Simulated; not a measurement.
# Direct or indirect: SnS2 (P-3m1)

```
Sn S
1.0
     3.63900    0.00000    0.00000
    -1.81950    3.15147    0.00000
     0.00000    0.00000    5.86800
Sn S
1 2
Direct
  0.00000 0.00000 0.00000
  0.66667 0.33333 0.75000
  0.33333 0.66667 0.25000
```

Method: PBE, independent particles, without spin-orbit coupling, line width 0.1 eV (Gaussian). The band structure gives a fundamental gap of 1.42 eV. The spectrum of vertical transitions near the edge:

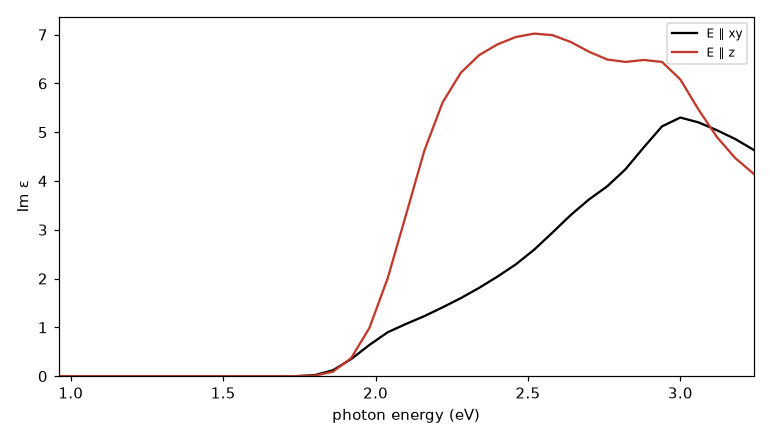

Question: Is the gap direct or indirect, and about where do vertical transitions set in?

Answer: Indirect, by the band path, whose least direct gap is 1.95 eV. The curves fit this: they stay near zero above 1.42 eV and rise only from about 1.9 eV, though a forbidden direct transition would look alike. Lines are broadened by 0.1 eV, which spreads the edge, and phonons, which would give weak absorption from the fundamental gap up, are left out.

Measured cost of the runs behind these results (PBE, SnS2, 3 atoms, k-mesh 7×7×4, cutoff 420 eV), all on 4 threads of Intel Xeon Platinum 8488C (Sapphire Rapids), shared host:

| run | dense mesh | wall time |
| --- | --- | --- |
| SCF and bands | – | 0.83 s |
| SCF and optical response | 12×12×6 | 19 s |

[Logs are printed without paths, hosts, clocks, repeated set-up lines and the standing remarks that a program may print on its own settings, such as how far it seeks lower states.]
